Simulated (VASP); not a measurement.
CoSi: geometry relaxation (part 1 of 4)

System: CoSi (P2₁3, 16 atoms in the cell).
Method: Kohn-Sham DFT of a periodic cell, LDA, VASP PAW LDA potentials, recommended, spin-polarised (VASP 6.6.1).

The structure derives from an entry of the Crystallography Open Database.

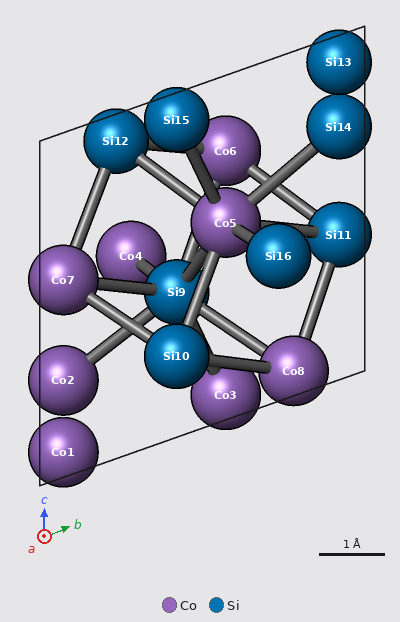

The starting structure (ball-and-stick view of the cell of the calculation, along the a axis; atoms are numbered from 1 in the order of the input). Near neighbours in the crystal (not all of them lie inside the picture): Co has 7 Si at 2.28 to 2.38 Å; Si has 7 Co at 2.28 to 2.38 Å.

**INCAR**
```
PREC = Accurate
ENCUT = 600
EDIFF = 1E-7
ISMEAR = 1
SIGMA = 0.1
LREAL = F
LASPH = T
NELM = 150
ALGO = Normal
ISIF = 3
LWAVE = F
LCHARG = F
ISPIN = 2
MAGMOM = 1.5 1.5 1.5 1.5 -1.5 -1.5 -1.5 -1.5 0 0 0 0 0 0 0 0
LORBIT = 11
LMAXMIX = 4
GGA = CA
IBRION = 2
NSW = 90
EDIFFG = -0.005
AMIX = 0.2
BMIX = 1E-4
AMIX_MAG = 0.8
BMIX_MAG = 1E-4
KPAR = 8
```

**KPOINTS**
```
regular mesh
0
Gamma
  8 8 8
```

**POSCAR**
```
CoSi                                    
1.0
   -0.0000031302      4.3520088764      4.3520088826
    4.3520088826     -0.0000031302      4.3520088764
    4.3520088764      4.3520088826     -0.0000031302
  Co              Si            
     8     8
Direct
     0.0729025451894606    0.0729025451894606    0.0729025451894606
     0.5729015410819037    0.0729034457290323    0.2812928613064591
     0.2812928613064591    0.5729015410819037    0.0729034457290323
     0.0729034457290323    0.2812928613064591    0.5729015410819037
     0.5729025451894606    0.5729025451894606    0.5729025451894606
     0.0729015410819037    0.5729034457290324    0.7812928613064591
     0.7812928613064591    0.0729015410819037    0.5729034457290324
     0.5729034457290324    0.7812928613064591    0.0729015410819037
     0.4215984211007934    0.4215984211007934    0.4215984211007934
     0.9215991651655293    0.4215995596233811    0.2352024608034475
     0.2352024608034475    0.9215991651655293    0.4215995596233811
     0.4215995596233811    0.2352024608034475    0.9215991651655293
     0.9215984211007934    0.9215984211007934    0.9215984211007934
     0.4215991651655294    0.9215995596233811    0.7352024608034473
     0.7352024608034473    0.4215991651655294    0.9215995596233811
     0.9215995596233811    0.7352024608034473    0.4215991651655294
```

Hardware: 8 threads of AMD EPYC (Zen 5), 176 GiB of memory available, shared host.

Launched with:
```bash
cat potpaw_LDA.64/Co/POTCAR potpaw_LDA.64/Si/POTCAR > POTCAR
mpirun -np 8 vasp_std > vasp.out
```

**OSZICAR**
```
N       E                     dE             d eps       ncg     rms          rms(c)
DAV:   1     0.885479023863E+03    0.88548E+03   -0.47667E+04 22320   0.219E+03
DAV:   2    -0.200591500034E+02   -0.90554E+03   -0.88403E+03 22320   0.480E+02
DAV:   3    -0.127351019012E+03   -0.10729E+03   -0.10155E+03 23206   0.191E+02
DAV:   4    -0.135423570162E+03   -0.80726E+01   -0.79538E+01 30832   0.472E+01
DAV:   5    -0.135639631578E+03   -0.21606E+00   -0.21566E+00 31760   0.861E+00    0.435E+01
DAV:   6    -0.127008802988E+03    0.86308E+01   -0.10893E+02 34794   0.853E+01    0.178E+01
DAV:   7    -0.125830311008E+03    0.11785E+01   -0.10154E+01 34574   0.307E+01    0.150E+01
DAV:   8    -0.125870554483E+03   -0.40243E-01   -0.43650E+00 35432   0.253E+01    0.102E+01
DAV:   9    -0.125356070551E+03    0.51448E+00   -0.31159E+00 37098   0.226E+01    0.501E+00
DAV:  10    -0.125286627548E+03    0.69443E-01   -0.46427E-01 31032   0.772E+00    0.220E+00
DAV:  11    -0.125284523108E+03    0.21044E-02   -0.69930E-02 34472   0.316E+00    0.783E-01
DAV:  12    -0.125285084560E+03   -0.56145E-03   -0.19025E-02 24578   0.138E+00    0.518E-01
DAV:  13    -0.125284047712E+03    0.10368E-02   -0.26066E-03 34370   0.490E-01    0.294E-01
DAV:  14    -0.125283946731E+03    0.10098E-03   -0.10583E-03 32280   0.309E-01    0.125E-01
DAV:  15    -0.125283973318E+03   -0.26587E-04   -0.34268E-04 24714   0.222E-01    0.350E-02
DAV:  16    -0.125283949310E+03    0.24008E-04   -0.50508E-05 30186   0.672E-02    0.180E-02
DAV:  17    -0.125283947431E+03    0.18786E-05   -0.13498E-05 25938   0.289E-02    0.928E-03
DAV:  18    -0.125283946884E+03    0.54770E-06   -0.28001E-06 33016   0.163E-02    0.461E-03
DAV:  19    -0.125283946730E+03    0.15309E-06   -0.78897E-07 24324   0.767E-03    0.224E-03
DAV:  20    -0.125283946689E+03    0.41183E-07   -0.10308E-07 13440   0.253E-03
   1 F= -.12528395E+03 E0= -.12528518E+03  d E =-.125284E+03  mag=     0.0000
       N       E                     dE             d eps       ncg     rms          rms(c)
DAV:   1    -0.125284158718E+03   -0.21199E-03   -0.35048E-03 24512   0.526E-01    0.124E-01
DAV:   2    -0.125283997731E+03    0.16099E-03   -0.12893E-03 29136   0.343E-01    0.243E-02
DAV:   3    -0.125283982153E+03    0.15578E-04   -0.79794E-05 30512   0.855E-02    0.250E-02
DAV:   4    -0.125283976230E+03    0.59231E-05   -0.17404E-05 33248   0.539E-02    0.231E-02
DAV:   5    -0.125283969744E+03    0.64862E-05   -0.18895E-05 33006   0.500E-02    0.719E-03
DAV:   6    -0.125283968974E+03    0.77019E-06   -0.33075E-06 32848   0.164E-02    0.353E-03
DAV:   7    -0.125283968887E+03    0.86468E-07   -0.18537E-07 13584   0.290E-03
   2 F= -.12528397E+03 E0= -.12528521E+03  d E =-.221980E-04  mag=     0.0000
```

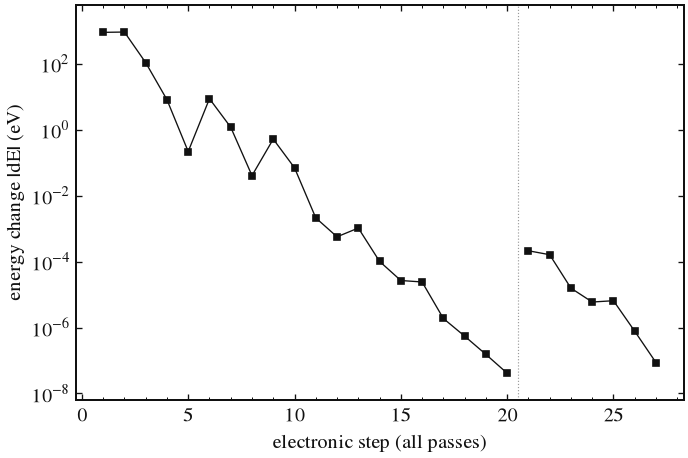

Convergence of the self-consistent field: energy change |dE| against the electronic step. Each stretch between dotted lines is the SCF of one geometry step of a relaxation. The 2 ionic steps take 7 to 20 electronic steps each. The density is held fixed in the first few steps, and dE rises again when its update begins.

**Parts of OUTCAR**
```
PREC = Accurate
   ENCUT = 600
   EDIFF = 1E-7
   ISMEAR = 1
   LREAL = F
   LASPH = T
   NELM = 150
   ISIF = 3
   ISPIN = 2
   LORBIT = 11
   GGA = CA
   IBRION = 2
   NSW = 90
   EDIFFG = -0.005
   AMIX = 0.2
   AMIX_MAG = 0.8

 ion  position               nearest neighbor table
   1  0.073  0.073  0.073-  13 2.28  14 2.30  15 2.30  16 2.30  10 2.38  11 2.38  12 2.38   6 2.68
                             7 2.68   8 2.68   4 2.68   3 2.68   2 2.68
   2  0.573  0.073  0.281-  14 2.28   9 2.30  11 2.30  16 2.30  12 2.38  15 2.38  13 2.38   4 2.68
                             3 2.68   8 2.68   7 2.68   5 2.68   1 2.68
   3  0.281  0.573  0.073-  15 2.28   9 2.30  12 2.30  14 2.30  10 2.38  16 2.38  13 2.38   4 2.68
                             2 2.68   6 2.68   8 2.68   5 2.68   1 2.68
   4  0.073  0.281  0.573-  16 2.28   9 2.30  10 2.30  15 2.30  11 2.38  14 2.38  13 2.38   3 2.68
                             2 2.68   6 2.68   7 2.68   5 2.68   1 2.68
   5  0.573  0.573  0.573-   9 2.28  10 2.30  11 2.30  12 2.30  14 2.38  15 2.38  16 2.38   2 2.68
                             3 2.68   4 2.68   8 2.68   7 2.68   6 2.68
   6  0.073  0.573  0.781-  10 2.28  13 2.30  15 2.30  12 2.30  16 2.38  11 2.38   9 2.38   8 2.68
                             7 2.68   4 2.68   3 2.68   1 2.68   5 2.68
   7  0.781  0.073  0.573-  11 2.28  13 2.30  16 2.30  10 2.30  14 2.38  12 2.38   9 2.38   8 2.68
                             6 2.68   2 2.68   4 2.68   1 2.68   5 2.68
   8  0.573  0.781  0.073-  12 2.28  13 2.30  14 2.30  11 2.30  15 2.38  10 2.38   9 2.38   7 2.68
                             6 2.68   2 2.68   3 2.68   1 2.68   5 2.68
   9  0.422  0.422  0.422-   5 2.28   3 2.30   4 2.30   2 2.30   6 2.38   7 2.38   8 2.38  14 2.69
                            15 2.69  16 2.69  11 2.69  12 2.69  10 2.69
  10  0.922  0.422  0.235-   6 2.28   4 2.30   5 2.30   7 2.30   3 2.38   8 2.38   1 2.38  13 2.69
                            15 2.69  16 2.69  12 2.69  11 2.69   9 2.69
  11  0.235  0.922  0.422-   7 2.28   2 2.30   5 2.30   8 2.30   4 2.38   6 2.38   1 2.38  13 2.69
                            14 2.69  16 2.69  10 2.69  12 2.69   9 2.69
  12  0.422  0.235  0.922-   8 2.28   3 2.30   5 2.30   6 2.30   2 2.38   7 2.38   1 2.38  13 2.69
                            14 2.69  15 2.69  11 2.69  10 2.69   9 2.69
  13  0.922  0.922  0.922-   1 2.28   6 2.30   7 2.30   8 2.30   3 2.38   2 2.38   4 2.38  10 2.69
                            11 2.69  12 2.69  15 2.69  16 2.69  14 2.69
  14  0.422  0.922  0.735-   2 2.28   8 2.30   1 2.30   3 2.30   7 2.38   4 2.38   5 2.38   9 2.69
                            11 2.69  12 2.69  16 2.69  15 2.69  13 2.69
  15  0.735  0.422  0.922-   3 2.28   6 2.30   1 2.30   4 2.30   8 2.38   2 2.38   5 2.38   9 2.69
                            10 2.69  12 2.69  14 2.69  16 2.69  13 2.69
  16  0.922  0.735  0.422-   4 2.28   7 2.30   1 2.30   2 2.30   6 2.38   3 2.38   5 2.38   9 2.69
                            10 2.69  11 2.69  15 2.69  14 2.69  13 2.69

  LATTYP: Found a face centered cubic cell.
 ALAT       =     8.7040177590

  Lattice vectors:

 A1 = (  -0.0000031302,   4.3520088764,   4.3520088826)
 A2 = (   4.3520088826,  -0.0000031302,   4.3520088764)
 A3 = (   4.3520088764,   4.3520088826,  -0.0000031302)

Analysis of symmetry for initial positions (statically):
=====================================================================
 Subroutine PRICEL returns following result:

  LATTYP: Found a simple cubic cell.
 ALAT       =     4.3520104446

  Lattice vectors:

 A1 = (  -4.3520104446,   0.0000015620,   0.0000015682)
 A2 = (  -0.0000015620,  -0.0000015682,   4.3520104446)
 A3 = (  -0.0000015682,   4.3520104446,  -0.0000015620)

   2 primitive cells build up your supercell.

 Routine SETGRP: Setting up the symmetry group for a
 face centered cubic supercell.

 Subroutine GETGRP returns: Found 12 space group operations
 (whereof  3 operations were pure point group operations)
 out of a pool of 48 trial point group operations.

The static configuration has the point symmetry C_3 .
 The point group associated with its full space group is T   .

Analysis of symmetry for dynamics (positions and initial velocities):
=====================================================================
 Subroutine PRICEL returns following result:

  LATTYP: Found a simple cubic cell.
 ALAT       =     4.3520104446

  Lattice vectors:

 A1 = (  -4.3520104446,   0.0000015620,   0.0000015682)
 A2 = (  -0.0000015620,  -0.0000015682,   4.3520104446)
 A3 = (  -0.0000015682,   4.3520104446,  -0.0000015620)

   2 primitive cells build up your supercell.

 Routine SETGRP: Setting up the symmetry group for a
 face centered cubic supercell.

 Subroutine GETGRP returns: Found 12 space group operations
 (whereof  3 operations were pure point group operations)
 out of a pool of 48 trial point group operations.

The dynamic configuration has the point symmetry C_3 .
 The point group associated with its full space group is T   .

Analysis of structural, dynamic, and magnetic symmetry:
=====================================================================
 Subroutine PRICEL returns following result:

  LATTYP: Found a simple cubic cell.
 ALAT       =     4.3520104446

  Lattice vectors:

 A1 = (  -4.3520104446,   0.0000015620,   0.0000015682)
 A2 = (  -0.0000015620,  -0.0000015682,   4.3520104446)
 A3 = (  -0.0000015682,   4.3520104446,  -0.0000015620)

   2 primitive cells build up your supercell.

 Routine SETGRP: Setting up the symmetry group for a
 face centered cubic supercell.

 Subroutine GETGRP returns: Found  3 space group operations
 (whereof  3 operations were pure point group operations)
 out of a pool of 48 trial point group operations.

The overall configuration has the point symmetry C_3 .

 Subroutine INISYM returns: Found  3 space group operations
 (whereof  3 operations are pure point group operations),
 and found     2 'primitive' translations

----------------------------------------------------------------------------------------

                                     Primitive cell

  volume of cell :      82.4271

  direct lattice vectors                    reciprocal lattice vectors
    -4.352010445  0.000001562  0.000001568    -0.229778860 -0.000000083 -0.000000082
    -0.000001562 -0.000001568  4.352010445     0.000000083  0.000000082  0.229778860
    -0.000001568  4.352010445 -0.000001562     0.000000082  0.229778860  0.000000083

  length of vectors
     4.352010445  4.352010445  4.352010445     0.229778860  0.229778860  0.229778860

  position of ions in fractional coordinates (direct lattice)
     0.854194910  0.145805090  0.145805090
     0.645803693  0.645804987  0.854194402
     0.354195013  0.854194402  0.354196307
     0.145805598  0.354196307  0.645804987
     0.156803158  0.843196842  0.843196842
     0.343197980  0.343198725  0.156801626
     0.656801275  0.156801626  0.656802020
     0.843198374  0.656802020  0.343198725

  ion indices of the primitive-cell ions
   primitive index   ion index
                 1           1
                 2           2
                 3           3
                 4           4
                 5          13
                 6          10
                 7          11
                 8          12

----------------------------------------------------------------------------------------

 KPOINTS: regular mesh

Automatic generation of k-mesh.
 Grid dimensions read from file:
 generate k-points for:    8    8    8

 Generating k-lattice:

  Cartesian coordinates                     Fractional coordinates (reciprocal lattice)
    -0.014361168  0.014361179  0.014361179     0.125000000  0.000000000  0.000000000
     0.014361179 -0.014361168  0.014361179     0.000000000  0.125000000  0.000000000
     0.014361179  0.014361179 -0.014361168     0.000000000  0.000000000  0.125000000

  Length of vectors
     0.024874285  0.024874285  0.024874285

  Shift w.r.t. Gamma in fractional coordinates (k-lattice)
     0.000000000  0.000000000  0.000000000

 Subroutine IBZKPT returns following result:
 ===========================================

 Found     90 irreducible k-points:

 Following reciprocal coordinates:
            Coordinates               Weight
  0.000000  0.000000  0.000000      1.000000
  0.125000  0.000000 -0.000000      6.000000
  0.125000  0.125000  0.125000      2.000000
  0.250000  0.000000 -0.000000      6.000000
  0.250000  0.250000  0.250000      2.000000
  0.375000  0.000000 -0.000000      6.000000
  0.375000  0.375000  0.375000      2.000000
  0.500000  0.000000 -0.000000      3.000000
  0.500000  0.500000  0.500000      1.000000
  0.125000  0.125000 -0.000000      6.000000
  0.250000  0.125000 -0.000000      6.000000
  0.125000  0.125000 -0.125000      6.000000
  0.250000  0.125000  0.250000      6.000000
  0.125000  0.250000 -0.000000      6.000000
  0.375000  0.125000 -0.000000      6.000000
  0.125000  0.125000 -0.250000      6.000000
  0.375000  0.250000  0.375000      6.000000
  0.125000  0.375000  0.000000      6.000000
  0.500000  0.125000 -0.000000      6.000000
  0.125000  0.125000 -0.375000      6.000000
  0.500000  0.375000  0.500000      6.000000
  0.125000  0.500000  0.000000      6.000000
 -0.375000  0.125000  0.000000      6.000000
  0.125000  0.125000  0.500000      6.000000
 [... further k-points ...]
   k-points           NKPTS =     90   k-points in BZ     NKDIM =     90   number of bands    NBANDS=     62
   number of dos      NEDOS =    301   number of ions     NIONS =     16
   total plane-waves  NPLWV = 125000
   dimension x,y,z NGX =    50 NGY =   50 NGZ =   50
   dimension x,y,z NGXF=   100 NGYF=  100 NGZF=  100
   ions per type =               8   8
   NGX,Y,Z   is equivalent  to a cutoff of  13.51, 13.51, 13.51 a.u.
   NGXF,Y,Z  is equivalent  to a cutoff of  27.01, 27.01, 27.01 a.u.
 SYSTEM =  unknown system
   PREC   = accura    normal or accurate (medium, high low for compatibility)
   ISTART =      0    job   : 0-new  1-cont  2-samecut
   ICHARG =      2    charge: 1-file 2-atom 10-const
   ISPIN  =      2    spin polarized calculation?
   LNONCOLLINEAR =      F non collinear calculations
   LSORBIT =      F    spin-orbit coupling
   LASPH  =      T    aspherical Exc in radial PAW
   ENCUT  =  600.0 eV  44.10 Ry    6.64 a.u.  12.29 12.29 12.29*2*pi/ulx,y,z
   NELM   =    150;   NELMIN=  2; NELMDL= -5     # of ELM steps
   EDIFF  = 0.1E-06   stopping-criterion for ELM
   LREAL  =      F    real-space projection
   EDIFFG = -.5E-02   stopping-criterion for IOM
   NSW    =     90    number of steps for IOM
   IBRION =      2    ionic relax: 0-MD 1-quasi-New 2-CG
   NFREE  =      1    steps in history (QN), initial steepest desc. (CG)
   ISIF   =      3    stress and relaxation
   ISYM   =      2    0-nonsym 1-usesym 2-fastsym
   POTIM  = 0.5000    time-step for ionic-motion
   TEBEG  =    0.0;   TEEND  =   0.0 temperature during run
   PSTRESS=    0.0 pullay stress
   NELECT =     104.0000    total number of electrons
   NUPDOWN=      -1.0000    fix difference up-down
   EMIN   =  10.00;   EMAX   =-10.00  energy-range for DOS
   EFERMI =   0.00;   METHOD = LEGACY
   ISMEAR =     1;   SIGMA  =   0.10  broadening in eV -4-tet -1-fermi 0-gaus
   EFERMI_NEDOS =   21; number of points for ismear=-14 and -15
   IALGO  =     38    algorithm
   IMIX   =      4    mixing-type and parameters
     AMIX     =   0.20;   BMIX     =  0.00
     AMIX_MAG =   0.80;   BMIX_MAG =  0.00
  volume/ion in A,a.u.               =      10.30        69.53
  Fermi-wavevector in a.u.,A,eV,Ry     =   1.404061  2.653291 26.822357  1.971388
  Thomas-Fermi vector in A             =   2.526661
   LORBIT       =     11    0 simple, 1 ext, 2 COOP (PROOUT), +10 PAW based schemes
   GGA     = CA    functional components
   LHFCALC =     F    Hartree Fock is set to
   AEXX    =    0.0000 exact exchange contribution
   IVDW    =     0    specifies the selected vdW correction
   LEPSILON=     F    determine dielectric tensor
   LRPA    =     F    only Hartree local field effects (RPA)
 conjugate gradient relaxation of ions
 spin polarized calculation
 Methfessel and Paxton  Order N= 1 SIGMA  =   0.10
  energy-cutoff  :      600.00
  volume of cell :      164.85
 maximum number of plane-waves:      5577
 NGX is ok and might be reduce to    50
   NGX = 25   NGY = 25   NGZ = 25

--------------------------------------- Ionic step        1  -------------------------------------------

 number of electron     104.0000001 magnetization      -0.0000000

 number of electron     104.0000001 magnetization       0.0000000

 Free energy of the ion-electron system (eV)
  ---------------------------------------------------
  ext. energy  EPLUGINS =         0.00000000
  ---------------------------------------------------
  free energy    TOTEN  =      -125.28394669 eV

  energy without entropy =     -125.28765693  energy(sigma->0) =     -125.28518344

------------------------ aborting loop because EDIFF is reached ----------------------------------------
```

The LDA cell relaxation behind this (16 atoms in its input) took 8.4 min on 8 MPI ranks of AMD EPYC 9R45 (Zen 5). The machine was shared with other jobs, which can slow a run.
